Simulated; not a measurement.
# SrAgSeF: geometry relaxation (part 1 of 3)

System: SrAgSeF (P4/nmm, 8 atoms in the cell).
Method: DFT PBEsol, scalar-relativistic, plane waves, PAW, no spin polarisation.

The structure derives from an entry of the Crystallography Open Database. It belongs to a series of runs on one base structure; here: Eu -> Sr on all its sites, cell and atoms relaxed.

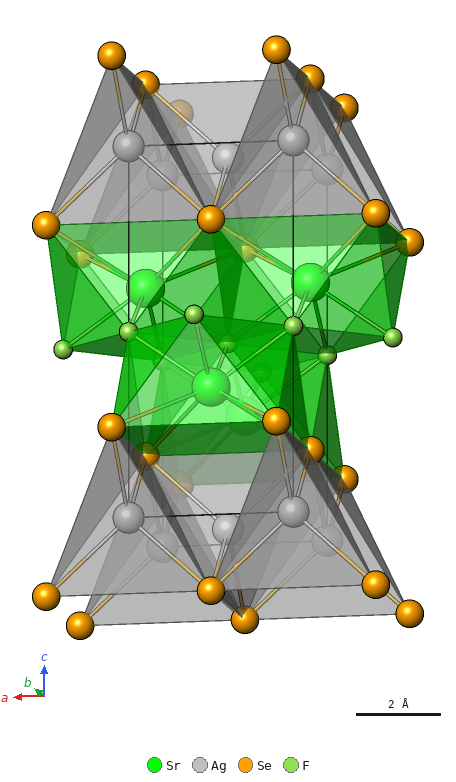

*The structure as given in the input (polyhedral view of the cell of the calculation, seen at an oblique angle; polyhedra are completed across the faces of the cell). An atom can appear more than once, as a periodic image.*

**Key numbers**

| quantity | value |
| --- | --- |
| outcome | converged |
| space group (tolerance 0.01 Å) | P4/nmm (129) |
| electrons treated | 104 |
| free energy | −34489.0387 eV |
| Fermi energy | 10.815 eV |
| gap on the k-point mesh | 1.04 eV |
| pressure | 0.01 GPa |
| final volume | 155.29 Å³ |
| largest force (length of the vector) at the end | 0.001 eV/Å |
| final cell | a = 4.128 Å, b = 4.128 Å, c = 9.113 Å, α = 90.00°, β = 90.00°, γ = 90.00° |
| hardware | 8 threads of Intel Xeon @ 2.50GHz (Skylake/Cascade Lake), 32 GiB of memory available, shared host |
| wall time | 47 s (CPU time 5.3 min) |
| peak memory | 0.89 GiB |

**The input**
```yaml
crystal:
  lattice:
    - [4.0455381251, 0.0, 0.0]
    - [0.0, 4.0455381251, 0.0]
    - [0.0, 0.0, 9.0726907567]
  atoms:
    - { symbol: Sr, position: [0.5, 0.0, 0.3433847627] }
    - { symbol: Sr, position: [0.0, 0.5, 0.6566152373] }
    - { symbol: Ag, position: [0.0, 0.0, 0.0] }
    - { symbol: Ag, position: [0.5, 0.5, 0.0] }
    - { symbol: Se, position: [0.0, 0.5, 0.2045689048] }
    - { symbol: Se, position: [0.5, 0.0, 0.7954310952] }
    - { symbol: F, position: [0.0, 0.0, 0.5] }
    - { symbol: F, position: [0.5, 0.5, 0.5] }
basis:
  ecutwfc: 420
kpoints:
  mp_grid: { grid: [6, 6, 4] }
hamiltonian:
  xc: pbesol
scf:
  occupations: { method: gaussian, width: 0.02 }
output:
  forces: true
  stress: true
  eigenvalues: true
relax:
  adjacent_minimum: "off"
  f_tol: 0.01
  max_steps: 50
  cell: { stress_tol: 0.1 }
```

Launch command:
```bash
dft run input.yaml --threads 8 --pin off --max-ram 14336MiB --backend cpu --events-out ev --progress --plain --runs-dir out
```

**The program's output**
```
Engine: dft, x86_64-unknown-linux-gnu
Pseudopotentials: kind: paw
Pseudopotential: Sr, paw, valence charge 10, recommended cutoff 420 eV (normal), Sr.paw
Pseudopotential: Ag, paw, valence charge 19, recommended cutoff 420 eV (normal), Ag.paw
Pseudopotential: Se, paw, valence charge 16, recommended cutoff 420 eV (normal), Se.paw
Pseudopotential: F, paw, valence charge 7, recommended cutoff 420 eV (normal), F.paw
Functional definition: PBEsol
  exchange = pbesol_x
  correlation = pbesol_c
Crystal: 8 atoms, lattice volume = 148.487 Å³
Basis set: ecut = 420 eV, 2903 PW (Γ), exchange–correlation on 60×60×128 points (8 copies of the dense FFT grid, shifted against one another)
Bands: 63, of which v1, the nominal top of the filled ones, is band 52 counted from 1 (51 counted from 0)
Symmetry: 16 space group operations
Space group: P4/nmm (ITA 129), of the structure as read, at distance tolerance 5.3e-5 Å
k-points: 30 of 144
Non-local potential: Sr, projectors of the file, l = 0: 3, l = 1: 2, l = 2: 2
Non-local potential: Ag, projectors of the file, l = 0: 3, l = 1: 2, l = 2: 2, l = 3: 1
Non-local potential: Se, projectors of the file, l = 0: 2, l = 1: 2, l = 2: 3, l = 3: 1
Non-local potential: F, projectors of the file, l = 0: 2, l = 1: 2, l = 2: 1
PAW form: soft (Blöchl's): semilocal exchange-correlation on the pseudo side does not see the compensation charge
PAW frozen core: Sr, regenerated for the run's functional, and the local potential with it (the file was generated under x = pbe(κ = 0.804, μ = 0.2195149727645171), c = pbe(β = 0.06672455060314922))
PAW frozen core: Ag, regenerated for the run's functional, and the local potential with it (the file was generated under x = pbe(κ = 0.804, μ = 0.2195149727645171), c = pbe(β = 0.06672455060314922))
PAW frozen core: Se, regenerated for the run's functional, and the local potential with it (the file was generated under x = pbe(κ = 0.804, μ = 0.2195149727645171), c = pbe(β = 0.06672455060314922))
PAW frozen core: F, regenerated for the run's functional, and the local potential with it (the file was generated under x = pbe(κ = 0.804, μ = 0.2195149727645171), c = pbe(β = 0.06672455060314922))
PAW one-centre angular grid: Sr, 110 points (default); XC on 64 Gauss nodes
PAW one-centre angular grid: Ag, 590 points (default); XC on 64 Gauss nodes
PAW one-centre angular grid: Se, 590 points (default); XC on 64 Gauss nodes
PAW one-centre angular grid: F, 110 points (default); XC on 64 Gauss nodes
Initial density: superposition of atomic densities (neutral atoms: chi_scale 0, normalization atom), corrected by the library's trained network
Initial wavefunctions: pseudopotential atomic-orbital guess
Functional: x = pbesol(κ = 0.804, μ = 0.12345679012345678), c = pbesol(β = 0.046)
SCF iter   1: F=—  HF=-34488.946372 eV  |F-HF|=—  |Δ(HF+E_count)|=         —  Δρ=8.77e-3  dr2=8.35e-2  ethr=1.77e-3  ⟨swp⟩=8.2  Hψ=8492  notcnv=0  defer=6
preconditioner: auto → Resta (q_TF=auto, 2.571 Å⁻¹)  ε∞=4.5  [insulator: Δε(μ)=1.193 eV  Ē_g=12.954 eV  σ=0.020 eV  W_gap=1.00  n_scr=38 (ndim 8)  ℏωp=24.4 eV  f_vac=0.009  D(μ)=0.00/eV (n_scr^D=0)  ε∞_Penn≈4.5]
SCF iter   2: F=—  HF=-34488.926860 eV  |F-HF|=—  |Δ(HF+E_count)|=   1.95e-2  Δρ=1.83e-3  dr2=4.94e-3  ethr=8.03e-5  ⟨swp⟩=2.1  Hψ=3309  notcnv=0  defer=172
SCF iter   3: F=—  HF=-34488.926352 eV  |F-HF|=—  |Δ(HF+E_count)|=   5.07e-4  Δρ=9.43e-4  dr2=1.47e-3  ethr=4.75e-6  ⟨swp⟩=2.0  Hψ=1994  notcnv=0  defer=173
SCF iter   4: F=—  HF=-34488.926296 eV  |F-HF|=—  |Δ(HF+E_count)|=   5.62e-5  Δρ=3.02e-4  dr2=8.87e-5  ethr=1.42e-6  ⟨swp⟩=2.0  Hψ=2565  notcnv=0  defer=173
SCF iter   5: F=—  HF=-34488.926237 eV  |F-HF|=—  |Δ(HF+E_count)|=   5.86e-5  Δρ=9.41e-5  dr2=9.75e-6  ethr=8.53e-8  ⟨swp⟩=2.0  Hψ=2728  notcnv=0  defer=173
SCF iter   6: F=—  HF=-34488.926241 eV  |F-HF|=—  |Δ(HF+E_count)|=   3.19e-6  Δρ=2.95e-5  dr2=1.23e-6  ethr=9.38e-9  ⟨swp⟩=2.8  Hψ=3088  notcnv=0  defer=173
SCF iter   7: F=-34488.926241 eV  HF=-34488.926241 eV  |F-HF|=3.34e-8  |Δ(HF+E_count)|=   1.20e-7  Δρ=6.79e-6  dr2=6.91e-8  ethr=9.62e-11  ⟨swp⟩=9.9  Hψ=9949  notcnv=0
SCF 1 converged in 7 iterations: F = -34488.926241 eV  dr2 = 6.91e-8
  greatest PAW one-centre occupation: 1.001 electrons in one spin orbital (limit 2), on the Ag atom at site 3 (counted from 0), in its partial waves of l = 0
relax step   1: F+E_penalty+E_count = -34488.92624060 eV  Δ(F+E_penalty+E_count) = +0.000e0 eV  max|allowed force component| = 4.620e-1 eV/Å  Δτ_max = 0.0000 Å  P = +2.411 GPa  Ω = 148.487 Å³  (7 SCF iters, dr2 threshold 1.00e-7 eV, accepted)
Crystal: 8 atoms, lattice volume = 166.629 Å³
Basis set: ecut = 420 eV, 3219 PW (Γ), exchange–correlation on 60×60×128 points (8 copies of the dense FFT grid, shifted against one another)
Initial density: handed on by an earlier stage of this run
Initial wavefunctions: those handed on with the density
iter 1 solved again at ethr=1.55e-3 eV; its pass at ethr=3.10e-3 eV (dr2=1.61e0 eV) is discarded
SCF iter   1: F=—  HF=-34489.184618 eV  |F-HF|=—  |Δ(HF+E_count)|=         —  Δρ=2.02e-2  dr2=1.62e0  ethr=1.55e-3  ⟨swp⟩=1.6  Hψ=10324  notcnv=0
preconditioner: auto → Resta (q_TF=auto, 2.522 Å⁻¹)  ε∞=4.6  [insulator: Δε(μ)=0.509 eV  Ē_g=11.673 eV  σ=0.020 eV  W_gap=1.00  n_scr=54 (ndim 8)  ℏωp=22.3 eV  f_vac=0.027  D(μ)=0.00/eV (n_scr^D=0)  ε∞_Penn≈4.6]
SCF iter   2: F=—  HF=-34488.811496 eV  |F-HF|=—  |Δ(HF+E_count)|=   3.73e-1  Δρ=9.27e-3  dr2=3.34e-1  ethr=1.55e-3  ⟨swp⟩=3.3  Hψ=3215  notcnv=0
SCF iter   3: F=—  HF=-34488.715972 eV  |F-HF|=—  |Δ(HF+E_count)|=   9.55e-2  Δρ=4.21e-3  dr2=5.86e-2  ethr=3.21e-4  ⟨swp⟩=3.2  Hψ=3442  notcnv=0  defer=153
SCF iter   4: F=—  HF=-34488.698522 eV  |F-HF|=—  |Δ(HF+E_count)|=   1.74e-2  Δρ=1.86e-3  dr2=8.11e-3  ethr=5.63e-5  ⟨swp⟩=3.0  Hψ=3384  notcnv=0  defer=153
SCF iter   5: F=—  HF=-34488.696524 eV  |F-HF|=—  |Δ(HF+E_count)|=   2.00e-3  Δρ=5.79e-4  dr2=6.55e-4  ethr=7.80e-6  ⟨swp⟩=2.1  Hψ=3765  notcnv=0  defer=156
SCF iter   6: F=—  HF=-34488.696403 eV  |F-HF|=—  |Δ(HF+E_count)|=   1.22e-4  Δρ=2.91e-4  dr2=1.02e-4  ethr=6.29e-7  ⟨swp⟩=2.0  Hψ=3212  notcnv=0  defer=156
SCF iter   7: F=—  HF=-34488.696488 eV  |F-HF|=—  |Δ(HF+E_count)|=   8.55e-5  Δρ=7.86e-5  dr2=9.44e-6  ethr=9.84e-8  ⟨swp⟩=2.0  Hψ=2958  notcnv=0  defer=156
SCF iter   8: F=—  HF=-34488.696492 eV  |F-HF|=—  |Δ(HF+E_count)|=   3.76e-6  Δρ=3.05e-5  dr2=1.62e-6  ethr=9.07e-9  ⟨swp⟩=2.0  Hψ=3236  notcnv=0  defer=156
SCF iter   9: F=-34488.696492 eV  HF=-34488.696492 eV  |F-HF|=5.25e-8  |Δ(HF+E_count)|=   3.32e-7  Δρ=9.98e-6  dr2=1.43e-7  ethr=7.69e-10  ⟨swp⟩=12.7  Hψ=10330  notcnv=0
SCF 2 converged in 9 iterations: F = -34488.696492 eV  dr2 = 1.43e-7
relax step   2: F+E_penalty+E_count = -34488.69649242 eV  Δ(F+E_penalty+E_count) = +2.297e-1 eV  max|allowed force component| = 9.404e-1 eV/Å  Δτ_max = 0.1989 Å  P = -2.092 GPa  Ω = 166.629 Å³  energy of the carried Pulay correction = -2.046e-2 eV  (9 SCF iters, dr2 threshold 8.00e-7 eV, rejected (line search))
Crystal: 8 atoms, lattice volume = 156.201 Å³
Basis set: ecut = 420 eV, 3055 PW (Γ), exchange–correlation on 60×60×128 points (8 copies of the dense FFT grid, shifted against one another)
iter 1 solved again at ethr=4.34e-4 eV; its pass at ethr=3.10e-3 eV (dr2=4.51e-1 eV) is discarded
SCF iter   1: F=—  HF=-34489.171120 eV  |F-HF|=—  |Δ(HF+E_count)|=         —  Δρ=1.26e-2  dr2=4.78e-1  ethr=4.34e-4  ⟨swp⟩=2.1  Hψ=8961  notcnv=0
preconditioner: auto → Resta (q_TF=auto, 2.549 Å⁻¹)  ε∞=4.5  [insulator: Δε(μ)=0.996 eV  Ē_g=12.764 eV  σ=0.020 eV  W_gap=1.00  n_scr=38 (ndim 8)  ℏωp=23.8 eV  f_vac=0.009  D(μ)=0.00/eV (n_scr^D=0)  ε∞_Penn≈4.5]
SCF iter   2: F=—  HF=-34489.056935 eV  |F-HF|=—  |Δ(HF+E_count)|=   1.14e-1  Δρ=5.66e-3  dr2=8.53e-2  ethr=4.34e-4  ⟨swp⟩=3.0  Hψ=3343  notcnv=0
SCF iter   3: F=—  HF=-34489.030255 eV  |F-HF|=—  |Δ(HF+E_count)|=   2.67e-2  Δρ=2.33e-3  dr2=1.62e-2  ethr=8.20e-5  ⟨swp⟩=3.0  Hψ=3371  notcnv=0  defer=181
SCF iter   4: F=—  HF=-34489.025286 eV  |F-HF|=—  |Δ(HF+E_count)|=   4.97e-3  Δρ=9.58e-4  dr2=1.84e-3  ethr=1.56e-5  ⟨swp⟩=2.4  Hψ=2789  notcnv=0  defer=181
SCF iter   5: F=—  HF=-34489.024791 eV  |F-HF|=—  |Δ(HF+E_count)|=   4.96e-4  Δρ=2.10e-4  dr2=8.03e-5  ethr=1.77e-6  ⟨swp⟩=2.1  Hψ=2791  notcnv=0  defer=181
SCF iter   6: F=—  HF=-34489.024753 eV  |F-HF|=—  |Δ(HF+E_count)|=   3.81e-5  Δρ=1.06e-4  dr2=1.93e-5  ethr=7.72e-8  ⟨swp⟩=2.0  Hψ=3029  notcnv=0  defer=181
SCF iter   7: F=—  HF=-34489.024730 eV  |F-HF|=—  |Δ(HF+E_count)|=   2.25e-5  Δρ=3.43e-5  dr2=1.48e-6  ethr=1.85e-8  ⟨swp⟩=2.0  Hψ=3029  notcnv=0  defer=181
SCF iter   8: F=—  HF=-34489.024732 eV  |F-HF|=—  |Δ(HF+E_count)|=   1.81e-6  Δρ=1.29e-5  dr2=2.65e-7  ethr=1.42e-9  ⟨swp⟩=2.0  Hψ=3039  notcnv=0  defer=181
SCF iter   9: F=—  HF=-34489.024732 eV  |F-HF|=—  |Δ(HF+E_count)|=   6.93e-8  Δρ=6.97e-6  dr2=6.73e-8  ethr=2.55e-10  ⟨swp⟩=2.0  Hψ=3216  notcnv=0  defer=181
SCF iter  10: F=—  HF=-34489.024732 eV  |F-HF|=—  |Δ(HF+E_count)|=   1.91e-9  Δρ=1.55e-6  dr2=4.16e-9  ethr=6.48e-11  ⟨swp⟩=2.0  Hψ=3209  notcnv=0  defer=181
SCF iter  11: F=-34489.024732 eV  HF=-34489.024732 eV  |F-HF|=7.28e-11  |Δ(HF+E_count)|=   2.46e-9  Δρ=3.26e-7  dr2=1.90e-10  ethr=1.00e-12  ⟨swp⟩=9.8  Hψ=10000  notcnv=0
SCF 3 converged in 11 iterations: F = -34489.024732 eV  dr2 = 1.90e-10
relax step   3: F+E_penalty+E_count = -34489.02473219 eV  Δ(F+E_penalty+E_count) = -9.849e-2 eV  max|allowed force component| = 7.761e-2 eV/Å  Δτ_max = 0.0746 Å  P = -0.406 GPa  Ω = 156.201 Å³  energy of the carried Pulay correction = -8.998e-3 eV  (11 SCF iters, accepted)
Crystal: 8 atoms, lattice volume = 155.240 Å³
Basis set: ecut = 420 eV, 3039 PW (Γ), exchange–correlation on 60×60×128 points (8 copies of the dense FFT grid, shifted against one another)
iter 1 solved again at ethr=3.95e-6 eV; its pass at ethr=3.10e-3 eV (dr2=4.10e-3 eV) is discarded
SCF iter   1: F=—  HF=-34489.029587 eV  |F-HF|=—  |Δ(HF+E_count)|=         —  Δρ=1.09e-3  dr2=4.39e-3  ethr=3.95e-6  ⟨swp⟩=2.9  Hψ=8378  notcnv=0
preconditioner: auto → Resta (q_TF=auto, 2.552 Å⁻¹)  ε∞=4.4  [insulator: Δε(μ)=1.044 eV  Ē_g=12.884 eV  σ=0.020 eV  W_gap=1.00  n_scr=38 (ndim 8)  ℏωp=23.8 eV  f_vac=0.010  D(μ)=0.00/eV (n_scr^D=0)  ε∞_Penn≈4.4]
SCF iter   2: F=—  HF=-34489.028593 eV  |F-HF|=—  |Δ(HF+E_count)|=   9.94e-4  Δρ=4.84e-4  dr2=8.00e-4  ethr=3.95e-6  ⟨swp⟩=2.0  Hψ=3020  notcnv=0
SCF iter   3: F=—  HF=-34489.028346 eV  |F-HF|=—  |Δ(HF+E_count)|=   2.46e-4  Δρ=2.07e-4  dr2=1.55e-4  ethr=7.69e-7  ⟨swp⟩=2.0  Hψ=2691  notcnv=0
SCF iter   4: F=—  HF=-34489.028235 eV  |F-HF|=—  |Δ(HF+E_count)|=   1.12e-4  Δρ=9.32e-5  dr2=1.80e-5  ethr=1.49e-7  ⟨swp⟩=2.0  Hψ=2630  notcnv=0
SCF iter   5: F=—  HF=-34489.028230 eV  |F-HF|=—  |Δ(HF+E_count)|=   4.88e-6  Δρ=2.22e-5  dr2=6.04e-7  ethr=1.73e-8  ⟨swp⟩=2.0  Hψ=2846  notcnv=0
SCF iter   6: F=-34489.028230 eV  HF=-34489.028230 eV  |F-HF|=4.19e-8  |Δ(HF+E_count)|=   3.70e-7  Δρ=6.33e-6  dr2=5.87e-8  ethr=4.77e-10  ⟨swp⟩=7.8  Hψ=8363  notcnv=0
SCF 4 converged in 6 iterations: F = -34489.028230 eV  dr2 = 5.87e-8
relax step   4: F+E_penalty+E_count = -34489.02823008 eV  Δ(F+E_penalty+E_count) = -3.498e-3 eV  max|allowed force component| = 1.872e-2 eV/Å  Δτ_max = 0.0094 Å  P = -0.096 GPa  Ω = 155.240 Å³  energy of the carried Pulay correction = -7.902e-3 eV  (6 SCF iters, dr2 threshold 4.96e-7 eV, accepted)
Crystal: 8 atoms, lattice volume = 154.988 Å³
Basis set: ecut = 420 eV, 3031 PW (Γ), exchange–correlation on 60×60×128 points (8 copies of the dense FFT grid, shifted against one another)
iter 1 solved again at ethr=2.63e-7 eV; its pass at ethr=3.10e-3 eV (dr2=2.73e-4 eV) is discarded
SCF iter   1: F=—  HF=-34489.028758 eV  |F-HF|=—  |Δ(HF+E_count)|=         —  Δρ=3.03e-4  dr2=2.94e-4  ethr=2.63e-7  ⟨swp⟩=3.1  Hψ=7776  notcnv=0
preconditioner: auto → Resta (q_TF=auto, 2.553 Å⁻¹)  ε∞=4.4  [insulator: Δε(μ)=1.044 eV  Ē_g=12.900 eV  σ=0.020 eV  W_gap=1.00  n_scr=38 (ndim 8)  ℏωp=23.9 eV  f_vac=0.010  D(μ)=0.00/eV (n_scr^D=0)  ε∞_Penn≈4.4]
SCF iter   2: F=—  HF=-34489.028701 eV  |F-HF|=—  |Δ(HF+E_count)|=   5.73e-5  Δρ=1.36e-4  dr2=6.13e-5  ethr=2.63e-7  ⟨swp⟩=2.0  Hψ=2326  notcnv=0
SCF iter   3: F=—  HF=-34489.028625 eV  |F-HF|=—  |Δ(HF+E_count)|=   7.58e-5  Δρ=6.03e-5  dr2=1.05e-5  ethr=5.89e-8  ⟨swp⟩=2.0  Hψ=2754  notcnv=0
SCF iter   4: F=—  HF=-34489.028617 eV  |F-HF|=—  |Δ(HF+E_count)|=   7.51e-6  Δρ=2.22e-5  dr2=9.77e-7  ethr=1.01e-8  ⟨swp⟩=2.0  Hψ=2644  notcnv=0
SCF iter   5: F=—  HF=-34489.028617 eV  |F-HF|=—  |Δ(HF+E_count)|=   2.32e-7  Δρ=5.36e-6  dr2=4.54e-8  ethr=9.39e-10  ⟨swp⟩=2.0  Hψ=3208  notcnv=0
SCF iter   6: F=-34489.028617 eV  HF=-34489.028617 eV  |F-HF|=5.59e-9  |Δ(HF+E_count)|=   3.76e-9  Δρ=2.36e-6  dr2=9.32e-9  ethr=2.54e-11  ⟨swp⟩=7.3  Hψ=8493  notcnv=0
SCF 5 converged in 6 iterations: F = -34489.028617 eV  dr2 = 9.32e-9
relax step   5: F+E_penalty+E_count = -34489.02861722 eV  Δ(F+E_penalty+E_count) = -3.871e-4 eV  max|allowed force component| = 1.693e-2 eV/Å  Δτ_max = 0.0040 Å  P = +0.048 GPa  Ω = 154.988 Å³  energy of the carried Pulay correction = -7.612e-3 eV  (6 SCF iters, dr2 threshold 2.64e-8 eV, accepted)
Crystal: 8 atoms, lattice volume = 155.069 Å³
iter 1 solved again at ethr=1.03e-8 eV; its pass at ethr=3.10e-3 eV (dr2=1.07e-5 eV) is discarded
SCF iter   1: F=—  HF=-34489.028625 eV  |F-HF|=—  |Δ(HF+E_count)|=         —  Δρ=8.98e-5  dr2=1.19e-5  ethr=1.03e-8  ⟨swp⟩=3.1  Hψ=8158  notcnv=0
preconditioner: auto → Resta (q_TF=auto, 2.553 Å⁻¹)  ε∞=4.4  [insulator: Δε(μ)=1.045 eV  Ē_g=12.898 eV  σ=0.020 eV  W_gap=1.00  n_scr=38 (ndim 8)  ℏωp=23.9 eV  f_vac=0.010  D(μ)=0.00/eV (n_scr^D=0)  ε∞_Penn≈4.4]
SCF iter   2: F=—  HF=-34489.028563 eV  |F-HF|=—  |Δ(HF+E_count)|=   6.21e-5  Δρ=4.73e-5  dr2=3.10e-6  ethr=1.03e-8  ⟨swp⟩=2.0  Hψ=2639  notcnv=0
SCF iter   3: F=—  HF=-34489.028562 eV  |F-HF|=—  |Δ(HF+E_count)|=   9.33e-7  Δρ=1.77e-5  dr2=4.40e-7  ethr=2.98e-9  ⟨swp⟩=2.0  Hψ=3202  notcnv=0
SCF iter   4: F=—  HF=-34489.028562 eV  |F-HF|=—  |Δ(HF+E_count)|=   8.62e-8  Δρ=5.79e-6  dr2=3.48e-8  ethr=4.23e-10  ⟨swp⟩=2.0  Hψ=2848  notcnv=0
SCF iter   5: F=-34489.028562 eV  HF=-34489.028562 eV  |F-HF|=1.02e-10  |Δ(HF+E_count)|=   7.04e-9  Δρ=1.40e-6  dr2=2.66e-9  ethr=1.72e-11  ⟨swp⟩=6.4  Hψ=7358  notcnv=0
SCF 6 converged in 5 iterations: F = -34489.028562 eV  dr2 = 2.66e-9
relax step   6: F+E_penalty+E_count = -34489.02856154 eV  Δ(F+E_penalty+E_count) = +5.567e-5 eV  max|allowed force component| = 6.670e-3 eV/Å  Δτ_max = 0.0016 Å  P = -0.020 GPa  Ω = 155.069 Å³  energy of the carried Pulay correction = -7.705e-3 eV  (5 SCF iters, dr2 threshold 1.79e-8 eV, accepted)
Initial wavefunctions: pseudopotential atomic-orbital guess (no wavefunctions were taken with the density)
iter 1 solved again at ethr=1.16e-6 eV; its pass at ethr=3.10e-3 eV (dr2=1.20e-3 eV) is discarded
SCF iter   1: F=—  HF=-34489.037302 eV  |F-HF|=—  |Δ(HF+E_count)|=         —  Δρ=5.54e-4  dr2=2.92e-5  ethr=1.16e-6  ⟨swp⟩=3.3  Hψ=13388  notcnv=0
preconditioner: auto → Resta (q_TF=auto, 2.553 Å⁻¹)  ε∞=4.4  [insulator: Δε(μ)=1.046 eV  Ē_g=12.898 eV  σ=0.020 eV  W_gap=1.00  n_scr=38 (ndim 8)  ℏωp=23.9 eV  f_vac=0.010  D(μ)=0.00/eV (n_scr^D=0)  ε∞_Penn≈4.4]
SCF iter   2: F=—  HF=-34489.038300 eV  |F-HF|=—  |Δ(HF+E_count)|=   9.98e-4  Δρ=2.67e-4  dr2=7.52e-6  ethr=2.81e-8  ⟨swp⟩=2.0  Hψ=2842  notcnv=0
SCF iter   3: F=—  HF=-34489.038585 eV  |F-HF|=—  |Δ(HF+E_count)|=   2.85e-4  Δρ=1.04e-4  dr2=8.92e-7  ethr=7.23e-9  ⟨swp⟩=2.0  Hψ=2156  notcnv=0
SCF iter   4: F=—  HF=-34489.038633 eV  |F-HF|=—  |Δ(HF+E_count)|=   4.76e-5  Δρ=2.34e-6  dr2=3.67e-9  ethr=8.58e-10  ⟨swp⟩=2.0  Hψ=2751  notcnv=0
SCF iter   5: F=—  HF=-34489.038633 eV  |F-HF|=—  |Δ(HF+E_count)|=   1.17e-8  Δρ=6.97e-7  dr2=5.66e-10  ethr=1.00e-12  ⟨swp⟩=6.9  Hψ=8472  notcnv=0
SCF iter   6: F=-34489.038633 eV  HF=-34489.038633 eV  |F-HF|=0.00e0  |Δ(HF+E_count)|=  9.82e-10  Δρ=2.09e-7  dr2=9.91e-11  ethr=1.00e-12  ⟨swp⟩=4.1  Hψ=6279  notcnv=0
SCF 7 converged in 6 iterations: F = -34489.038633 eV  dr2 = 9.91e-11
relax step   7: F+E_penalty+E_count = -34489.03863255 eV  Δ(F+E_penalty+E_count) = -1.007e-2 eV  max|allowed force component| = 5.602e-3 eV/Å  Δτ_max = 0.0000 Å  P = +0.094 GPa  Ω = 155.069 Å³  stress off target by 1.11e-1 GPa  SCF on the basis re-selected at this cell (its energy is not comparable with the rows above)  (6 SCF iters)
basis re-selected at this cell: Δ(F+E_penalty+E_count) = -1.007e-2 eV, ΔP = +0.113 GPa vs the last step (what re-selecting the basis moved, of the pressure what is left beyond the Pulay correction that the steps carried, after the strain that the cell walked since its last selection, with what the two solves' SCF thresholds leave and, on support functions, any second-order correction that the steps lacked; it is no measure of the basis error at this ecutwfc). This SCF's stress stands 1.11e-1 GPa from its target on what of the cell is left free (relax.cell.stress_tol is 1.00e-1 GPa) and its largest allowed force component is 5.60e-3 eV/Å (relax.f_tol is 1.00e-2 eV/Å): not within both, so this SCF does not close the relaxation
```
